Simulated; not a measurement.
Single-point calculation of NaH$_{2}$O (charge +1)

- system: NaH$_{2}$O, charge +1
- method: RKS r2SCAN-D4/def2-TZVPP

The geometry comes from this level: PBE0-D4/def2-TZVP.

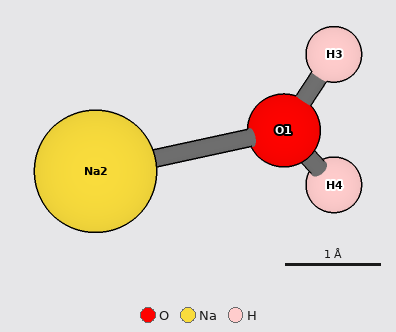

The structure (ball-and-stick view, seen at a tilt; atoms are numbered from 1 in the order of the input). Sticks mark near contacts. Bond lengths as drawn: H–O 0.96 Å and Na–O 2.21 Å.

**Input**
```yaml
crystal:
  periodic: [false, false, false]
  atoms:
    - {symbol: O, position_ang: [-0.433390, -0.100612, -0.187491]}
    - {symbol: Na, position_ang: [1.176042, 1.408241, -0.024529]}
    - {symbol: H, position_ang: [-1.197867, -0.206942, 0.388682]}
    - {symbol: H, position_ang: [-0.521991, -0.794100, -0.850011]}
basis:
  gaussian: {orbitals: def2-TZVPP}
total_charge: 1
hamiltonian: {xc: r2scan, dispersion: d4}
```

Run as:
```bash
dft run in.yaml --threads 2 --pin off --events-out ev --progress --plain --max-ram 4352MiB
```

**The program's output**
```
Functional definition: r2SCAN
  name "r2SCAN"
  cite "Furness, Kaplan, Ning, Perdew & Sun, J. Phys. Chem. Lett. 11, 8208 (2020) doi:10.1021/acs.jpclett.0c02405"
  cite "Furness, Kaplan, Ning, Perdew & Sun, J. Phys. Chem. Lett. 11, 9248 (2020) doi:10.1021/acs.jpclett.0c03077"
  parent r2scan
  parameter k0 = 0.174
  parameter k1 = 0.065
  parameter a1 = 4.9479
  exchange = r2scan_x(k0 = k0, k1 = k1, a1 = a1)
  correlation = r2scan_c
546 factors; their error is unknown
mean field evaluation 1: about -6470.7273 eV, gradient 1.2e2 eV
mean field evaluation 2: about -6383.0057 eV, gradient 1.8e2 eV
mean field evaluation 4: about -6490.3765 eV, gradient 5.6e0 eV
mean field evaluation 8: about -6490.4295 eV, gradient 1.9e-1 eV
mean field -6490.42948453 eV, -238.5188841853 hartree, gradient 8.6e-5 eV, S^2 0.000000; 0 other end points of the search recorded, 0 dependent functions left out
reference -6490.42950069 eV, -238.5188847792 hartree; 10, 10 occupied and 81, 81 virtual orbitals, 546 factors
Total energy: -6490.43361188 eV, -238.5190358628 hartree
```

**Results in brief**

```tsv
quantity	value
outcome	converged
total energy	−6490.4336 eV
mean-field energy	−6490.4295 eV
dispersion energy	−0.0041 eV
SCF solution under orbital rotations	stable
hardware	2 threads of Arm Neoverse V2, 23 GiB of memory available, shared host
wall time	1.1 s (CPU time 1.9 s)
peak memory	0.11 GiB
```
